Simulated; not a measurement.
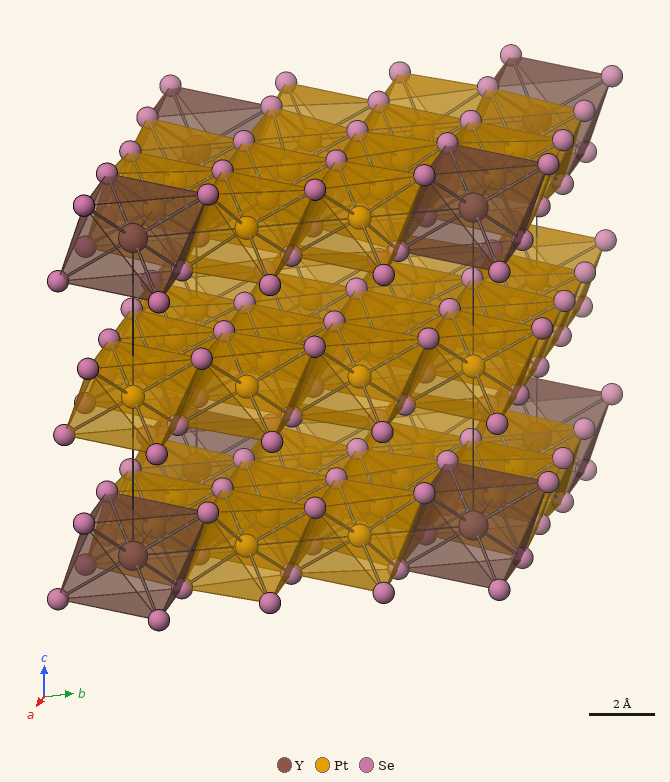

Fig. 1: The structure as given in the input (polyhedral view of the cell of the calculation, seen slightly off an axis; polyhedra are completed across the faces of the cell). An atom can appear more than once, as a periodic image.

**Single-point calculation, with input and output: YPt₁₇Se₃₆ (part 1 of 2)**

YPt₁₇Se₃₆ (defect cell, 54 atoms in the cell), computed with DFT PBE, scalar-relativistic, plane waves, PAW, spin-polarised.

The structure derives from an entry of the Crystallography Open Database.

Output
```
Warning: checkpoint.read: spin seed differs: saved e1b580246bf7…, current fabeab18c3a5…; the loaded state replaces the seed-built initial guess (but the starting_ns of a DFT+U solve that opens without the state's occupation matrices), so the run may converge into the producing seed's basin, or, where the symmetry group that follows from this deck's starting moments and starting_ns does not hold the saved magnetisation, lose that magnetisation at its first build. Where atoms have moved since the state was saved, this difference can also decide whether moments are moved with them. A self-consistent run of this deck without the state starts from its starting moments and, under a DFT+U term, its starting_ns
scf.n_extra_bands = 20 over 447 filled bands (N_el = 893.0): the run solves 467 bands
Engine: dft, aarch64-unknown-linux-gnu
Pseudopotentials: kind: paw
Pseudopotential: Y, paw, valence charge 11, recommended cutoff 420 eV (normal), Y.paw
Pseudopotential: Pt, paw, valence charge 18, recommended cutoff 420 eV (normal), Pt.paw
Pseudopotential: Se, paw, valence charge 16, recommended cutoff 420 eV (normal), Se.paw
Functional definition: PBE
  parameter kappa = 0.804
  parameter beta = 0.06672455060314922
  exchange = pbe_x(kappa = kappa, mu = beta*pi^2/3)
  correlation = pbe_c(beta = beta)
Crystal: 54 atoms, lattice volume = 1094.321 Å³
Basis set: ecut = 420 eV, 21339 PW (Γ), exchange–correlation on 150×150×144 points (8 copies of the dense FFT grid, shifted against one another)
Bands: 467, of which v1, the nominal top of the filled ones, is band 447 counted from 1 (446 counted from 0)
Symmetry: 1 space group operations
Space group: P1 (ITA 1), of the structure as read, at distance tolerance 1.0e-4 Å
k-points: 5 of 9 (time reversal used)
Non-local potential: Y, projectors of the file, l = 0: 3, l = 1: 2, l = 2: 2, l = 3: 1
Non-local potential: Pt, projectors of the file, l = 0: 3, l = 1: 2, l = 2: 2, l = 3: 1
Non-local potential: Se, projectors of the file, l = 0: 2, l = 1: 2, l = 2: 3, l = 3: 1
PAW form: soft (Blöchl's): semilocal exchange-correlation on the pseudo side does not see the compensation charge
PAW one-centre angular grid: Y, 590 points (default); XC on 64 Gauss nodes
PAW one-centre angular grid: Pt, 590 points (default); XC on 64 Gauss nodes
PAW one-centre angular grid: Se, 590 points (default); XC on 64 Gauss nodes
Initial density: read from a saved state, or passed on in memory by an earlier SCF of this step, an earlier step, the calling program or the single point that the run made first
Stability of the state it starts from, as read at its close in the collinear treatment: not read negative (Ritz values of 1 − χ₀K, real part plus size of imaginary part, from 1.1 to 1.2, by its mixing steps under no symmetry); its run was given moments
Initial wavefunctions: pseudopotential atomic-orbital guess
Functional: x = pbe(κ = 0.804, μ = 0.2195149727645171), c = pbe(β = 0.06672455060314922)
iter 1 solved again at ethr=7.20e-8 eV; its pass at ethr=3.10e-3 eV (dr2=6.43e-4 eV) is discarded
SCF iter   1: F=—  HF=-413648.818372 eV  |F-HF|=—  |Δ(HF+E_count)|=         —  Δρ=7.49e-7 (↑7.49e-7 ↓7.49e-7)  dr2=6.37e-8  dr2_m=1.59e-13  M=-0.000 μB ∫|m|=0.000 μB  β_m=0.30  ethr=7.20e-8  ⟨swp⟩=3.0  Hψ=28802  notcnv=0
eigensolver tolerance schedule: the retry pair's looser diagonalisation over-reported the residual by 10087.78 of it (diagonalisation noise at 0.31 of the residual, at the tolerance the schedule requests for it); recorded, not acted on — ethr = c·dr2/N_el stays at c = 1.0e-1
preconditioner: auto → Kerker (q_TF=auto, 2.637 Å⁻¹)  [metal: Δε(μ)=0.012 eV  Ē_g=6.901 eV  σ=0.050 eV  W_gap=0.13  n_scr=332 (ndim 8)  ℏωp=22.3 eV  f_vac=0.025  D(μ)=29.46/eV (n_scr^D=198)]
spin=Collinear: Kerker preconditioning applied to the charge; magnetization (m = ρ↑ − ρ↓) channel mixes plain (no charge-response kernel on spin).
SCF iter   2: F=—  HF=-413648.819253 eV  |F-HF|=—  |Δ(HF+E_count)|=   8.81e-4  Δρ=4.55e-7 (↑4.55e-7 ↓4.55e-7)  dr2=3.31e-8  dr2_m=2.07e-14  M=-0.000 μB ∫|m|=0.000 μB  β_m=0.47  ethr=7.13e-12  ⟨swp⟩=6.6  Hψ=21598  notcnv=0
SCF iter   3: F=-413648.819253 eV  HF=-413648.819253 eV  |F-HF|=1.11e-8  |Δ(HF+E_count)|=   1.86e-9  Δρ=2.51e-7 (↑2.51e-7 ↓2.51e-7)  dr2=1.42e-8  dr2_m=3.78e-15  M=-0.000 μB ∫|m|=0.000 μB  ethr=3.70e-12  ⟨swp⟩=1.0  Hψ=12872  notcnv=0
SCF 1 converged in 3 iterations: F = -413648.819253 eV  dr2 = 1.42e-8
  greatest PAW one-centre occupation: 1.000 electrons in one spin orbital (limit 2), on the Pt atom at site 11 (counted from 0), in its partial waves of l = 0
NSCF: frozen V_eff on 5 k-points
SCF converged after 3 iterations
Magnetization: -0.0000 μB (446.5000 up, 446.5000 down)
Absolute magnetization: 0.0000 μB (∫|ρ↑−ρ↓|, with the PAW one-centre terms)
Spin contamination: 0.0000 ħ² per cell (⟨S²⟩ above its minimum at these occupations)
Per-site moments (μB) at R_I (Å): [(3.5157100715871658e-9, 1.1460030382202608), (8.227772182702951e-10, 1.0397134632848946), (-7.857017190419415e-10, 1.0363967961600826), (9.02261584803588e-10, 1.0345383288969294), (7.146183165671273e-10, 1.0365632505470537), (5.852442258274019e-10, 1.0345892246759834), (6.44066393617914e-10, 1.0365410029304547), (-4.724273220373202e-11, 1.0345401509609045), (-1.1859488977405844e-9, 1.036484198776749), (-1.228762717947992e-10, 1.0344934540768107), (1.18889006070205e-9, 1.0374671596627023), (-5.353479541757187e-10, 1.031012326824987), (-7.72355697178142e-11, 1.0364805497607257), (6.420472306525814e-10, 1.0344694984539269), (5.851012056427807e-10, 1.0373920166168429), (-3.698211873125425e-10, 1.031142165228295), (-1.3892440391141639e-9, 1.0365515668346281), (-1.2048747444985196e-10, 1.0345620882563755), (-5.4750413061783586e-9, 1.0486389897199997), (-2.8372319816960043e-9, 1.0397679583279278), (-7.921311684534137e-9, 1.0363967961600826), (-4.1487175797295675e-9, 1.0347660042630011), (-4.989535003333477e-9, 1.0484477146023201), (-1.5873700573906554e-9, 1.0397343355860116), (-2.889790141230006e-9, 1.0373313384710179), (-6.334120221847346e-9, 1.0311896699620702), (-8.1880980050444e-9, 1.036484198776749), (-4.241172010654495e-9, 1.034595153385321), (-1.0200423465226935e-8, 1.0364805497607257), (-4.192427315071284e-9, 1.0347273736171154), (-2.8506481315180473e-9, 1.0373290436169174), (-5.920836683051272e-9, 1.031142165228295), (-1.6834571661011223e-9, 1.0372968027095475), (-6.412428615036288e-9, 1.0312902789263547), (-6.20922129835262e-9, 1.0484620017506645), (-1.8065362488900627e-9, 1.0397663703066717), (-2.2661747173492507e-9, 1.0397373441806985), (-5.371206824580383e-9, 1.0486299328341584), (-5.100812660903132e-9, 1.031012326824987), (-1.883160184324117e-9, 1.0374159965477365), (-5.25589745231028e-9, 1.0312329184994848), (-3.2472427723992628e-9, 1.0373719471332459), (-4.129178203476986e-9, 1.0345798111328135), (-8.347824525564505e-9, 1.0366228794670704), (-5.117441589307244e-9, 1.0348221236463202), (-8.103946139950129e-9, 1.036563499344736), (-6.519220815616534e-9, 1.0311695788732653), (-4.0557208976843554e-9, 1.0373550997181566), (-3.3669573657445716e-9, 1.0397850001059135), (-5.466524558704802e-9, 1.0485716570785095), (-5.140382168815817e-9, 1.0346969504284913), (-9.770341608028104e-9, 1.03659218612819), (-3.342573205432691e-9, 1.0397134632848946), (-5.100709063431353e-9, 1.0485335212023603)]
Free energy (F): -413648.819253 eV
Harris-Foulkes:  -413648.819253 eV  (|F-HF|=1.11e-8)
Internal energy: -413648.782423 eV  (E = F + TS)
E sigma→0 (E₀):  -413648.800838 eV
Entropy (-TS):   -0.036830 eV (-0.682 meV/atom)
Fermi energy:    13.159089 eV
--- Per-component energies (eV) ---
  E_band       = -16959.787270
  E_kinetic    = 15424.427614
  E_local      = -118988.239862  (includes V_loc(G=0)·N_el)
  E_nonlocal   = -17976.177869
  E_hartree    = 55303.544541
  E_xc         = -8390.456721
  E_vxc        = -8903.672930  (∫ρ·V_xc dr)
  E_paw        = -232373.096846  (= ΣΔE_a)
  E_vpaw       = 2876.794535  (= ΣTr[D̂ρ^β])
  E_aug_tail   = -0.018081  (compensation charges beyond the density's cutoff)
  E_ewald      = -106648.765201
  E_smearing   = -0.036830  (= −TS)
  E_closure    = 0.000000  (closes the sum)
  Σ components = -413648.819253   (vs F -413648.819253, Δ=0.00e0)
--- Forces (eV/Å), atoms counted from 1 ---
  atom   1  Y     -0.00141725    -0.00120534    -0.00056663
  atom   2  Pt    -0.00178860     0.00162852    -0.00068501
  atom   3  Pt     0.00115453     0.00066839    -0.00170447
  atom   4  Pt     0.00777845    -0.01327880     0.00052769
  atom   5  Pt     0.00052475    -0.00120153    -0.00243880
  atom   6  Pt    -0.00777080     0.01301309     0.00147802
  atom   7  Pt     0.00146123    -0.00033416    -0.00268170
  atom   8  Pt    -0.01636255    -0.00033093     0.00112820
  atom   9  Pt     0.00040711     0.00010332    -0.00178521
  atom  10  Pt    -0.00986698    -0.01228407     0.00356087
  atom  11  Pt     0.00234862    -0.00090173     0.01606516
  atom  12  Pt    -0.00211346     0.00177811    -0.02301431
  atom  13  Pt    -0.00086123    -0.00121992    -0.00154169
  atom  14  Pt     0.01463757     0.00040562     0.00106282
  atom  15  Pt     0.00202375    -0.00067337    -0.01969165
  atom  16  Pt    -0.00150502     0.00312792     0.02637645
  atom  17  Pt     0.00090240    -0.00043509    -0.00198057
  atom  18  Pt     0.00612198     0.01367981     0.00333930
  atom  19  Se    -0.00103426     0.01020377     0.01312707
  atom  20  Se     0.00122799    -0.01807493    -0.00100569
  atom  21  Se    -0.00176767     0.00254900     0.00178300
  atom  22  Se    -0.00144797    -0.00291743     0.01512361
  atom  23  Se     0.00893421    -0.00453012     0.01396392
  atom  24  Se    -0.01519026     0.00989837    -0.00065718
  atom  25  Se     0.00119495     0.00172148     0.00810455
  atom  26  Se    -0.01956692    -0.01050732     0.01647050
  atom  27  Se    -0.00064168     0.00149455    -0.00052518
  atom  28  Se     0.00711194    -0.00403968     0.01782924
  atom  29  Se    -0.00195253    -0.00040586     0.00186836
  atom  30  Se     0.00193427     0.00333688     0.01543508
  atom  31  Se    -0.00217067     0.00141665     0.00762241
  atom  32  Se     0.02054201    -0.01085043     0.01996975
  atom  33  Se    -0.00121177    -0.00070053     0.00917830
  atom  34  Se    -0.00089954     0.02185546     0.01622003
  atom  35  Se    -0.00978947    -0.00380322     0.01333090
  atom  36  Se     0.01644924     0.00890062    -0.00097977
  atom  37  Se    -0.01549506    -0.00968298    -0.00225638
  atom  38  Se     0.00719711     0.00403005    -0.01040968
  atom  39  Se    -0.00075686    -0.02482350    -0.02170043
  atom  40  Se    -0.00079862     0.00287673    -0.00471146
  atom  41  Se    -0.02037967     0.00942473    -0.01736322
  atom  42  Se     0.00118847    -0.00016725    -0.00566204
  atom  43  Se     0.00182561    -0.00567030    -0.01946402
  atom  44  Se    -0.00090576    -0.00174098     0.00309071
  atom  45  Se     0.00034571     0.00009556    -0.01695853
  atom  46  Se    -0.00232169     0.00121509     0.00102602
  atom  47  Se     0.02101161     0.01025355    -0.02073692
  atom  48  Se    -0.00311672    -0.00081519    -0.00548860
  atom  49  Se     0.01764614    -0.00912244    -0.00191251
  atom  50  Se    -0.00873124     0.00375373    -0.01197884
  atom  51  Se     0.00423045     0.00122964    -0.01895047
  atom  52  Se     0.00082539     0.00192800     0.00298880
  atom  53  Se     0.00140837     0.01815496    -0.00266285
  atom  54  Se    -0.00056954    -0.00902647    -0.01115680
  max |Σ_I F_I| component: 1.12e-7 eV/Å
--- Band table (eV; the first three rows and the last of 10) ---
  k-point 0 ↑: bands = ["-86.2108", "-86.2099", "-86.2051", "-86.2050", "-86.2045", "-86.2043", "-86.2040", "-86.2039", "-86.1911", "-86.1586", ... 257 levels left out ..., "-0.5444", "-0.5443", "-0.5306", "-0.5306", "-0.4466", "-0.3584", "-0.3584", "-0.3538", "-0.3537", "-0.2623", "-0.2623", "-0.1457", "-0.1043", "-0.1042", "0.0640", "0.1334", "0.1726", "0.1727", "0.2711", "0.2713", "0.5620", "6.0823", "6.3639", "6.3827", "6.3828", "6.3905", "6.4218", "6.4878", "6.4879",
      "6.5420", "6.8023", "6.8024", "6.8354", "6.8480", "6.8481", "6.9172", "6.9303", "6.9304", "6.9353", "6.9354", "6.9814", "7.0099", "7.0099", "7.0292", "7.0293", "7.0708", "7.0710", "7.0967", "7.1686", "7.1938", "7.1939", "7.2594", "7.2595", "7.3674", "7.3675", "7.3852", "7.3942", "7.3944", "7.4400", "7.4710", "7.4711", "7.4942", "7.5156", "7.5157", "7.5211", "7.5229", "7.5230", "7.5789", "7.5790",
      "7.5938", "7.6726", "7.8345", "7.9969", "7.9970", "7.9987", "8.2282", "8.2282", "8.2308", "8.4566", "8.4567", "8.5153", "8.6677", "8.6678", "8.6854", "8.6855", "8.7620", "8.7999", "8.8002", "8.8061", "8.8062", "8.8188", "8.8910", "8.8911", "9.1188", "9.1190", "9.1362", "9.1489", "9.1509", "9.1510", "9.1537", "9.2030", "9.2333", "9.2379", "9.2379", "9.3199", "9.3200", "9.3727", "9.3727", "9.3788",
      "9.5047", "9.5048", "9.6293", "9.6414", "9.6415", "9.6718", "9.6819", "9.7604", "9.7605", "9.7648", "9.7956", "9.8865", "9.9326", "9.9327", "10.0079", "10.0080", "10.0503", "10.2140", "10.3227", "10.5880", "10.5881", "10.5985", "10.6013", "10.6015", "10.6577", "10.6578", "10.6769", "10.6769", "10.7340", "10.7341", "10.7516", "10.7517", "10.7671", "10.8242", "10.8242", "10.9138", "10.9286", "10.9623", "10.9984", "11.0333",
      "11.0333", "11.0908", "11.0909", "11.1219", "11.2297", "11.2298", "11.2915", "11.3144", "11.3145", "11.4856", "11.4909", "11.4911", "11.5379", "11.5381", "11.6454", "11.6780", "11.6782", "11.6851", "11.6851", "11.8563", "12.0085", "12.0086", "12.0490", "12.0491", "12.0817", "12.0819", "12.1202", "12.3299", "12.5231", "12.5235", "13.1626", "13.1629", "13.4273", "13.4273", "13.7726", "14.0025", "14.0111", "14.0235", "14.0236", "14.1162",
      "14.1164", "14.1202", "14.1901", "14.1902", "14.2224", "14.2479", "14.2480", "14.2861", "14.3602", "14.4770", "14.4772"]
```

The run behind this (54 atoms in its input, 3 SCF iterations) needed 36 min of wall time on 8 threads of Arm Neoverse V1, with a peak memory of 14 GiB. Command: `dft run input.yaml --threads 8 --pin off --max-ram 16384MiB --backend cpu --events-out ev --progress --plain --runs-dir out`. The host was shared with other jobs. The program was a development build.
